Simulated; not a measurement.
# AlN: zone-centre modes as displacements

AlN, hexagonal, space group P6₃/mmc (No. 194), with a = 3.276 Å and c = 4.101 Å. Drawn are two of the zone-centre modes. The arrows give direction and relative size of each atom's displacement. Modes computed with LDA by linear response (a plane-wave cutoff of 420 eV and 9 × 9 × 8 k-points), at the computed lattice constants.

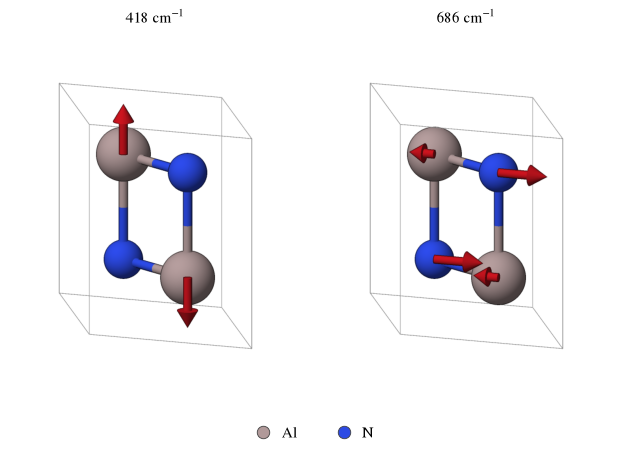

- The mode at 418 cm⁻¹: Al has 100 % of the kinetic energy.
- The mode at 686 cm⁻¹ is twofold, so the motion can also point elsewhere; in it N has 66 % of the kinetic energy. It absorbs infrared light.
- The electric field that a polar vibration sets up near the zone centre splits off a longitudinal mode at a higher frequency, which isn't drawn here.

This is not the usual form of AlN, which has the space group P6₃mc.

Cost of the run (DFPT phonons and Raman tensors, LDA, AlN, 4 atoms, k-mesh 9×9×8, cutoff 420 eV): 90 s of wall time on 4 threads of Arm Neoverse V1, shared host.
